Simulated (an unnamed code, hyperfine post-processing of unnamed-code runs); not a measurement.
# Fermi-contact shifts in NaGdS2

Wanted: contact shifts and dipolar anisotropies of 23Na and 33S in paramagnetic NaGdS2 at 330 K.

Calculated with the unnamed code; DFT, PBEsol+U, plane-wave PAW, default files (PAW set soft_2), collinear spin, scalar-relativistic.

## 1. Starting point

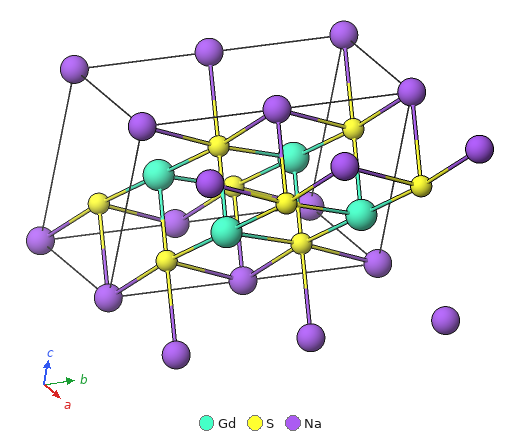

The starting structure, seen from a free direction (gadolinium teal, sulfur yellow, sodium purple). 2×1×1 cells are drawn. Bonds to atoms that aren't drawn are left out. Some periodic images of atoms are drawn too.

The cell is an entry of the Crystallography Open Database; it need not be the form that is stable at ambient conditions. The run's cell holds 8 atoms, a multiple of the primitive cell, so that one ion can be reversed against another. The atoms were relaxed beforehand at this level of theory at fixed cell, with all moments parallel.

## 2. All moments parallel

The hyperfine field is read from the state with all Gd moments parallel, which stands for the saturated paramagnet. A Hubbard U holds the open shell closer to the ion than the plain functional does, which changes how much spin reaches the ligands.

The input, input.yaml:

```yaml
crystal:
  lattice:
    - [-2.0069, 3.47605277, 0.0]
    - [-8.0276, 0.0, 0.0]
    - [-2.0069, 1.15868426, 6.626]
  atoms:
    - { symbol: Gd, position: [0.5, 0.25, 0.5], spin: 7.0 }
    - { symbol: Gd, position: [0.5, 0.75, 0.5], spin: 7.0 }
    - { symbol: S, position: [0.2425737978, 0.1212548666, 0.2723426713] }
    - { symbol: S, position: [0.2425737978, 0.6212548666, 0.2723426713] }
    - { symbol: S, position: [0.7574262022, 0.3787451334, 0.7276573287] }
    - { symbol: S, position: [0.7574262022, 0.8787451334, 0.7276573287] }
    - { symbol: Na, position: [0.0, 0.0, 0.0] }
    - { symbol: Na, position: [0.0, 0.5, 0.0] }
magnetization:
  spin_polarized: true
kpoints:
  mp_grid: { grid: [6, 6, 6] }
scf:
  lower_state_search: "off"
  occupations: { method: fermi_dirac, width: 0.02 }
hamiltonian:
  xc: pbesol
  hubbard: [{ species: Gd, l: f, u_eff: 6 }]
output:
  efg:
    contact_densities: true
    quadrupole_moments_barn: { Gd: 1.27, S: -0.0694, Na: 0.104 }
  forces: false
  write_density: true
  write_potential: true
  elf: true
  volumetric_format: npy
```

Started as:

```bash
$ dft run input.yaml --threads 4 --pin off --max-ram 8192MiB --backend cpu --events-out ev --progress --plain --runs-dir out
```

Numbers of over 12 decimals in the logs are rounded to 6 here.

The program printed:

```text
[a pick of lines, long numbers rounded; other set-up, energy and force rows are left out]
Functional definition: PBEsol
Crystal: 8 atoms, lattice volume = 184.894 Å³
Basis set: ecut = 420 eV, 3609 PW (Γ)
Symmetry: 8 space group operations
Magnetic group: BNS 12.58 (UNI 65), of the structure as read, at distance tolerance 5.7e-5 Å
k-points: 68 of 216
Functional: x = pbesol(κ = 0.804, μ = 0.123457), c = pbesol(β = 0.046)
SCF iter   1: F=—  HF=-24955.822123 eV  |F-HF|=—  |Δ(HF+E_count)|=         —  Δρ=1.69e-1 (↑1.55e-1 ↓1.69e-1)  dr2=2.67e0  dr2_m=4.40e1  M=14.000 μB ∫|m|=14.985 μB  β_m=1.00  ethr=3.10e-3  ⟨swp⟩=6.4  Hψ=28319  notcnv=0  defer=2
preconditioner: auto → Resta (q_TF=auto, 2.363 Å⁻¹)  ε∞=4.8  [insulator: Δε(μ)=1.437 eV  Ē_g=10.122 eV  σ=0.020 eV  W_gap=1.00  n_scr=40 (ndim 8)  ℏωp=19.7 eV  f_vac=0.000  D(μ)=0.00/eV (n_scr^D=0)  ε∞_Penn≈4.8]
SCF iter   2: F=—  HF=-24948.121944 eV  |F-HF|=—  |Δ(HF+E_count)|=    7.70e0  Δρ=1.97e-2 (↑1.36e-2 ↓1.97e-2)  dr2=1.16e0  dr2_m=2.23e-1  M=14.000 μB ∫|m|=14.578 μB  β_m=1.00  ethr=3.10e-3  ⟨swp⟩=2.8  Hψ=15738  notcnv=0  defer=797
SCF iter   3: F=—  HF=-24954.664518 eV  |F-HF|=—  |Δ(HF+E_count)|=    6.54e0  Δρ=3.81e-3 (↑3.81e-3 ↓3.23e-3)  dr2=9.65e-2  dr2_m=1.09e-3  M=14.000 μB ∫|m|=14.428 μB  β_m=1.00  ethr=1.48e-3  ⟨swp⟩=3.1  Hψ=14667  notcnv=0  defer=792
SCF iter   4: F=—  HF=-24958.404780 eV  |F-HF|=—  |Δ(HF+E_count)|=    3.74e0  Δρ=2.29e-3 (↑2.29e-3 ↓2.04e-3)  dr2=2.67e-2  dr2_m=2.76e-3  M=14.000 μB ∫|m|=14.389 μB  β_m=0.30  ethr=1.24e-4  ⟨swp⟩=3.5  Hψ=16372  notcnv=0  defer=781
SCF iter   5: F=—  HF=-24960.146094 eV  |F-HF|=—  |Δ(HF+E_count)|=    1.74e0  Δρ=1.89e-3 (↑1.89e-3 ↓1.46e-3)  dr2=2.34e-3  dr2_m=4.02e-3  M=14.000 μB ∫|m|=14.384 μB  β_m=0.30  ethr=3.42e-5  ⟨swp⟩=3.5  Hψ=16306  notcnv=0  defer=744
SCF iter   6: F=—  HF=-24960.960979 eV  |F-HF|=—  |Δ(HF+E_count)|=   8.15e-1  Δρ=1.81e-3 (↑1.04e-3 ↓1.81e-3)  dr2=1.63e-3  dr2_m=3.03e-3  M=14.000 μB ∫|m|=14.375 μB  β_m=0.30  ethr=3.00e-6  ⟨swp⟩=2.7  Hψ=14846  notcnv=0  defer=725
SCF iter   7: F=—  HF=-24961.359669 eV  |F-HF|=—  |Δ(HF+E_count)|=   3.99e-1  Δρ=1.62e-3 (↑1.07e-3 ↓1.62e-3)  dr2=7.43e-4  dr2_m=2.87e-3  M=14.000 μB ∫|m|=14.371 μB  β_m=0.64  ethr=2.09e-6  ⟨swp⟩=2.6  Hψ=15338  notcnv=0  defer=725
SCF iter   8: F=—  HF=-24961.756177 eV  |F-HF|=—  |Δ(HF+E_count)|=   3.97e-1  Δρ=5.90e-4 (↑5.90e-4 ↓4.50e-4)  dr2=5.44e-5  dr2_m=4.53e-4  M=14.000 μB ∫|m|=14.362 μB  β_m=0.82  ethr=9.52e-7  ⟨swp⟩=4.0  Hψ=18216  notcnv=0  defer=723
SCF iter   9: F=—  HF=-24961.756613 eV  |F-HF|=—  |Δ(HF+E_count)|=   4.36e-4  Δρ=1.56e-4 (↑1.56e-4 ↓1.06e-4)  dr2=1.15e-5  dr2_m=2.74e-5  M=14.000 μB ∫|m|=14.364 μB  β_m=0.91  ethr=6.97e-8  ⟨swp⟩=2.1  Hψ=12497  notcnv=0  defer=718
SCF iter  10: F=—  HF=-24961.756633 eV  |F-HF|=—  |Δ(HF+E_count)|=   1.94e-5  Δρ=1.06e-5 (↑1.06e-5 ↓9.45e-6)  dr2=1.15e-6  dr2_m=2.16e-8  M=14.000 μB ∫|m|=14.364 μB  β_m=0.96  ethr=1.47e-8  ⟨swp⟩=2.0  Hψ=11907  notcnv=0  defer=718
SCF iter  11: F=—  HF=-24961.756633 eV  |F-HF|=—  |Δ(HF+E_count)|=   6.57e-7  Δρ=6.42e-6 (↑6.42e-6 ↓4.48e-6)  dr2=3.13e-7  dr2_m=8.16e-9  M=14.000 μB ∫|m|=14.365 μB  β_m=0.89  ethr=1.48e-9  ⟨swp⟩=2.0  Hψ=10753  notcnv=0  defer=718
SCF iter  12: F=-24961.756633 eV  HF=-24961.756633 eV  |F-HF|=4.24e-8  |Δ(HF+E_count)|=   2.14e-8  Δρ=2.79e-6 (↑2.79e-6 ↓2.33e-6)  dr2=5.39e-8  dr2_m=2.23e-10  M=14.000 μB ∫|m|=14.365 μB  ethr=1.28e-10  ⟨swp⟩=11.1  Hψ=30179  notcnv=0
SCF 1 converged in 12 iterations: F = -24961.756633 eV  dr2 = 5.39e-8
SCF converged after 12 iterations
Magnetization: 14.0000 μB (46.0000 up, 32.0000 down)
Absolute magnetization: 14.3644 μB (∫|ρ↑−ρ↓|, with the PAW one-centre terms)
Per-site moments (μB) at R_I (Å): [(6.977267, 1.140542), (6.977267, 1.140542), (-0.036587, 1.140542), (-0.036587, 1.140542), (-0.036587, 1.140542), (-0.036587, 1.140542), (-0.00256475, 1.211531), (-0.00256475, 1.211531)]
Free energy (F): -24961.756633 eV
Fermi energy:    7.409863 eV
--- PAW observables at the nuclei: V_zz in 10²¹ V/m², potentials from the cell's mean, atoms counted from 1 ---
  atom   1  Gd V_zz =    +3.637775   η = 0.0045   by run symmetry: allowed   C_q = +111.7105 MHz
            electrostatic potential = -11770.678952 V   contact ρ = 3977473.302129 e/Å³   contact ρ_s (e/Å³): all electrons +5.892772, valence +77.397955
  atom   2  Gd V_zz =    +3.637775   η = 0.0045   by run symmetry: allowed   C_q = +111.7105 MHz
            electrostatic potential = -11770.678952 V   contact ρ = 3977473.302129 e/Å³   contact ρ_s (e/Å³): all electrons +5.892772, valence +77.397955
  atom   3  S  V_zz =    +0.019493   η = 0.4182   by run symmetry: allowed   C_q = -0.0327 MHz
            electrostatic potential = -1634.160417 V   contact ρ = 19698.159633 e/Å³   contact ρ_s (e/Å³): all electrons -0.211074, valence -0.222767
  atom   4  S  V_zz =    +0.019493   η = 0.4182   by run symmetry: allowed   C_q = -0.0327 MHz
            electrostatic potential = -1634.160417 V   contact ρ = 19698.159633 e/Å³   contact ρ_s (e/Å³): all electrons -0.211074, valence -0.222767
  atom   5  S  V_zz =    +0.019493   η = 0.4182   by run symmetry: allowed   C_q = -0.0327 MHz
            electrostatic potential = -1634.160417 V   contact ρ = 19698.159633 e/Å³   contact ρ_s (e/Å³): all electrons -0.211074, valence -0.222767
  atom   6  S  V_zz =    +0.019493   η = 0.4182   by run symmetry: allowed   C_q = -0.0327 MHz
            electrostatic potential = -1634.160417 V   contact ρ = 19698.159633 e/Å³   contact ρ_s (e/Å³): all electrons -0.211074, valence -0.222767
  atom   7  Na V_zz =    -0.113086   η = 0.0106   by run symmetry: allowed   C_q = -0.2844 MHz
            electrostatic potential = -979.640389 V   contact ρ = 5876.025163 e/Å³   contact ρ_s (e/Å³): all electrons -0.032257, valence -0.031575
  atom   8  Na V_zz =    -0.113086   η = 0.0106   by run symmetry: allowed   C_q = -0.2844 MHz
            electrostatic potential = -979.640389 V   contact ρ = 5876.025163 e/Å³   contact ρ_s (e/Å³): all electrons -0.032257, valence -0.031575
--- Band table (eV; the first three rows and the last of 136) ---
  k-point 0 ↑: bands = ["-43.6989", "-43.6984", "-37.6358", "-37.6248", "-15.7961", "-15.7892", "-15.7833", "-15.7827", "-15.7797", "-15.7797", "-15.1844", "-15.0975", "-15.0319", "-14.9710", "-14.9158", "-14.9157", "-5.0978", "-4.5036", "-4.1541", "-4.0976", "-0.3489", "-0.3489", "-0.3463", "-0.3388", "-0.3277", "-0.3191", "-0.3154", "-0.3067", "-0.3067", "-0.2996", "-0.2975", "-0.2871", "-0.2662", "-0.2602", "3.0466", "3.2476", "4.3610", "4.4648", "4.5923", "4.5924", "4.7094", "5.4026", "5.8075", "6.3734", "6.4728", "6.4729", "8.8377", "9.5249", "9.5251", "10.0695", "10.2124", "11.3180", "11.4357", "11.7346", "12.1106", "12.1112"]
  k-point 1 ↑: bands = ["-43.6989", "-43.6984", "-37.6358", "-37.6248", "-15.7963", "-15.7886", "-15.7834", "-15.7830", "-15.7797", "-15.7797", "-15.1841", "-15.0984", "-15.0317", "-14.9710", "-14.9158", "-14.9157", "-5.0667", "-4.4970", "-4.1953", "-4.1042", "-0.3490", "-0.3490", "-0.3462", "-0.3389", "-0.3277", "-0.3192", "-0.3156", "-0.3068", "-0.3067", "-0.2996", "-0.2975", "-0.2929", "-0.2662", "-0.2603", "3.1666", "3.1907", "4.2515", "4.6046", "4.6047", "4.7048", "4.7305", "5.4509", "5.7760", "6.0574", "6.4450", "6.4451", "8.7194", "9.5361", "9.5363", "9.9896", "10.5982", "11.3145", "11.4410", "11.8282", "12.1251", "12.1311"]
  k-point 2 ↑: bands = ["-43.6989", "-43.6984", "-37.6358", "-37.6248", "-15.7967", "-15.7874", "-15.7834", "-15.7834", "-15.7797", "-15.7797", "-15.1835", "-15.1002", "-15.0313", "-14.9710", "-14.9158", "-14.9157", "-4.9946", "-4.4831", "-4.2875", "-4.1182", "-0.3491", "-0.3491", "-0.3459", "-0.3390", "-0.3277", "-0.3194", "-0.3160", "-0.3068", "-0.3067", "-0.3040", "-0.2998", "-0.2975", "-0.2662", "-0.2607", "3.0285", "3.5654", "4.2102", "4.6300", "4.6301", "4.7765", "4.9649", "5.4090", "5.5831", "5.7092", "6.3892", "6.3893", "8.4751", "9.5566", "9.5568", "9.8520", "11.3042", "11.4503", "11.4509", "11.7337", "12.0162", "12.1805"]
  k-point 67 ↓: bands = ["-43.6993", "-43.6993", "-34.5553", "-34.5553", "-15.7940", "-15.7939", "-15.7876", "-15.7876", "-15.7843", "-15.7843", "-12.9799", "-12.9796", "-12.8395", "-12.8394", "-12.8116", "-12.8114", "-4.3266", "-4.2907", "-4.2201", "-4.1787", "3.7439", "3.7467", "3.9966", "4.3510", "4.6625", "4.6838", "4.7450", "4.8126", "5.2160", "5.3221", "5.4064", "5.7856", "9.9035", "10.0221", "10.2614", "10.3350", "10.7563", "10.7836", "10.8071", "10.8191", "10.8642", "10.8727", "10.8964", "10.9063", "10.9448", "10.9449", "11.1375", "11.1756", "11.2078", "11.3368", "11.6834", "12.1995", "12.5217", "12.8382", "12.9977", "13.4021"]
Occupation matrices written to <dir>
```

Wall time 54 s (4 threads of Arm Neoverse N1, shared host); peak memory 1.4 GiB.

The cell holds 14.00 μB on 2 Gd, so S = 3.50. The contact field is B = (2μ₀/3) μB ρ_s, 7.769 T for 1 e/Å³, and A_iso = γB/(2πS) sums over all ions. The valence part leaves out the polarisation of the shells that the files keep in the core (H has none; for Li and Na most or all inner electrons count as valence):

| site | atom | atoms in cell | links to Gd | field (T) | valence part (T) | A_iso (MHz) |
| --- | --- | --- | --- | --- | --- | --- |
| Na | 7 | 2 | 12 Gd through links of 90° (12) and 175° (6) | -0.251 | -0.245 | -0.807 |
| S | 3 | 4 | bonded to 3 Gd at 2.76 Å | -1.64 | -1.73 | -1.53 |

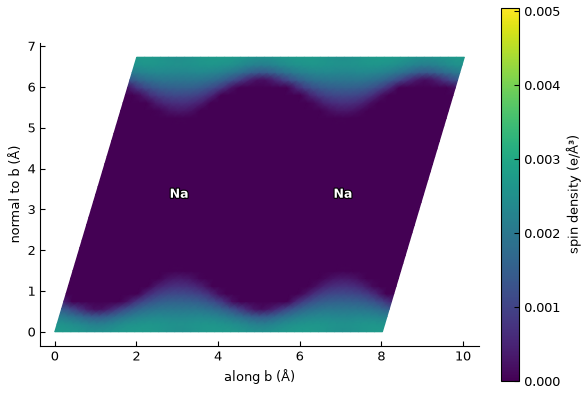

Spin density in the bc plane at fractional x = 0.000, with atoms of Na within 0.2 Å of it. The map starts off the cell's origin, so that atoms lie inside it.

## 3. One ion reversed at a time

Above the ordering point the moments are not free: their couplings set the Weiss constant, which scales every shift. Reversing one ion measures these couplings, and shows at once how much of each shift that ion sends.

Edit input.yaml of step 2 so:

```diff
@@ -6,3 +6,3 @@
   atoms:
-    - { symbol: Gd, position: [0.5, 0.25, 0.5], spin: 7.0 }
+    - { symbol: Gd, position: [0.5, 0.25, 0.5], spin: -7.0 }
     - { symbol: Gd, position: [0.5, 0.75, 0.5], spin: 7.0 }
@@ -29,5 +29 @@
   forces: false
-  write_density: true
-  write_potential: true
-  elf: true
-  volumetric_format: npy
```

The program printed:

```text
[a pick of lines, long numbers rounded; other set-up, energy and force rows are left out]
[...]
atom   1  Gd V_zz =    +3.658310   η = 0.0034   by run symmetry: allowed   C_q = +112.3411 MHz
[...]
atom   2  Gd V_zz =    +3.658310   η = 0.0034   by run symmetry: allowed   C_q = +112.3411 MHz
[...]
atom   3  S  V_zz =    +0.018703   η = 0.0334   by run symmetry: allowed   C_q = -0.0314 MHz
[...]
atom   4  S  V_zz =    +0.018703   η = 0.0334   by run symmetry: allowed   C_q = -0.0314 MHz
[...]
atom   5  S  V_zz =    +0.018703   η = 0.0334   by run symmetry: allowed   C_q = -0.0314 MHz
[...]
atom   6  S  V_zz =    +0.018703   η = 0.0334   by run symmetry: allowed   C_q = -0.0314 MHz
[...]
atom   7  Na V_zz =    -0.112665   η = 0.0085   by run symmetry: allowed   C_q = -0.2833 MHz
[...]
atom   8  Na V_zz =    -0.112665   η = 0.0085   by run symmetry: allowed   C_q = -0.2833 MHz
[...]
Occupation matrices written to <dir>
```

Elapsed: 27 s, on 4 threads; peak memory 1.4 GiB; 100 s of CPU time.

The parallel state has -24961.7566 eV at zero smearing. Each flip reverses one ion with all its periodic images. It gives an energy and, by half the change of the contact field, the share of that set of ions in each shift at 330 K (ppm; atoms of one site can get unlike shares):

| atom reversed | energy (eV) | change (meV) | Na | S |
| --- | --- | --- | --- | --- |
| Gd1 | -24961.7579 | -1.2 | -765 | -6600 / -3420 |

In mean-field theory Θ = ΔE (S + 1) / (6 S k_B): Θ = -3 K. Couplings between an ion and its own images are missing, and in this cell images lie no farther than 1.2 times the shortest distance between magnetic ions, so couplings that may matter are lost and this Θ is not relied on. Θ = 0 is used for the shifts.

## 4. The ladder of functionals

Spin transfer to the ligands hangs on how far the functional delocalises the open shell, so other levels show how much the fields depend on it.

Contact fields (T) with all moments parallel; times on 4 threads of Arm Neoverse N1, shared host. PBE0 ran on a 4×4×4 mesh, against 6×6×6 for the first row. Each level takes the cutoff that its files ask for.

| level | moment (μB) | time | Na | S |
| --- | --- | --- | --- | --- |
| PBEsol +U Gd 6 eV | 14.00 | 54 s | -0.251 | -1.64 |
| PBEsol, all-electron datasets | 14.00 | 2 min | -0.145 | -1.08 |
| PBE0 | 14.00 | 4.7 min | -0.200 | -1.60 |

Not finished: PBEsol+U on JTH files (refused after 0.03 s).

## 5. Shifts at temperature

The shift is δ = B · g μB (S + 1) / (3 k_B (T − Θ)) with g = 2; at 330 K and Θ = 0 K one tesla gives 6106 ppm. The anisotropy is a sum over point dipoles on the Gd ions, scaled alike; on atoms bound to Gd, spin in their own p shell adds an anisotropy that this leaves out.

| site | nucleus | δ_iso (ppm) | reduced anisotropy (ppm) | asymmetry |
| --- | --- | --- | --- | --- |
| Na | 23Na | -1530 | 3130 | 0.00 |
| S | 33S | -10000 | -777 | 0.00 |

The reduced anisotropy is δ_zz − δ_iso, with zz the principal value farthest from δ_iso. The flips give a small Θ, as is common among 4f⁷ ions.

23Na MAS at 11.7 T (131.8 MHz), 60 kHz, 330 K; contact and dipolar shift alone, no orbital or quadrupolar part; lines under 1.5 % of the strongest are left out. Lines of the NMR spectrum (strongest = 100):

| position (ppm) | label | intensity |
| --- | --- | --- |
| -3805.8 | Na -5 | 4.4 |
| -3350.7 | Na -4 | 22 |
| -2895.6 | Na -3 | 81 |
| -2440.5 | Na -2 | 100 |
| -1985.5 | Na -1 | 57 |
| -1530.4 | Na centre | 24 |
| -1075.3 | Na +1 | 32 |
| -620.2 | Na +2 | 39 |
| -165.2 | Na +3 | 19 |
| 289.9 | Na +4 | 39 |
| 745.0 | Na +5 | 26 |
| 1200.1 | Na +6 | 16 |
| 1655.2 | Na +7 | 6.4 |
| 2110.2 | Na +8 | 2.2 |

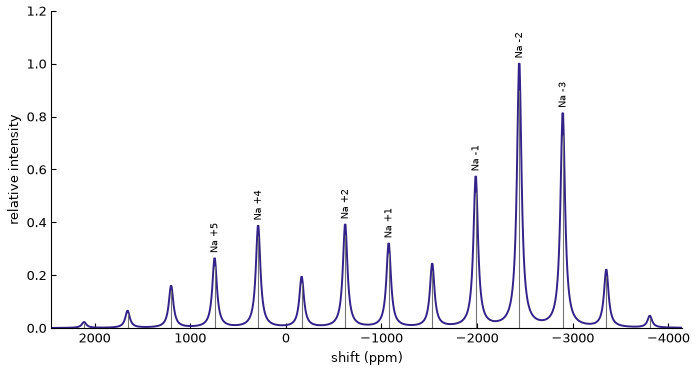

The NMR spectrum, broadened with Lorentzians of width 57 ppm; bars mark the lines.

## 6. Results

* spin of Gd: 3.50
* Weiss constant, mean field (rough, not used): -3 K
* 23Na contact shift at 330 K, Θ = 0 K: -1530 ppm
* 33S contact shift at 330 K, Θ = 0 K: -10000 ppm

**Reading.** At 330 K the Gd moments shift 23Na on Na by -1530 ppm and 33S on S by -10000 ppm, scaled with a pure Curie law. No measured Weiss constant is at hand, and the one from single flips is too rough to scale with, so the shifts are given for a pure Curie law; each 30 K of Θ would move them by about 9 %. Over the levels shown that keep the moment, the field at Na runs from -0.251 T (PBEsol +U Gd 6 eV) to -0.145 T (PBEsol, ae). 2 further runs of this session (trial settings, or flips that did not finish) are not shown. The shift of Na is negative: the spin density at the nucleus is opposite to the Gd moments, the mark of spin polarisation outweighing delocalisation. All this holds only well above the ordering temperature and the strongest exchange, neither of which is computed. The orbital (chemical) shift and the pseudocontact shift from g anisotropy are not included. The contact density that the log prints at Gd itself is not to be used: it has the opposite sign to measured fields of 4f⁷ ions. Fields at its neighbours can be tens of per cent off. For anions bound to the magnetic ion the point-dipole anisotropy lacks the spin in their own p orbitals, and their lines are broad and relax fast. The dipole sum is for a spherical crystallite; bulk susceptibility, which broadens real lines, and quadrupolar couplings are left out.

[Logs are printed without paths, hosts, clocks, repeated set-up lines and the standing remarks that a program may print on its own settings, such as how far it seeks lower states.]

[Hosts, paths, dates, database ids (printed as entryN), source tags and the programs' standing remarks are cut or masked in the printed files.]
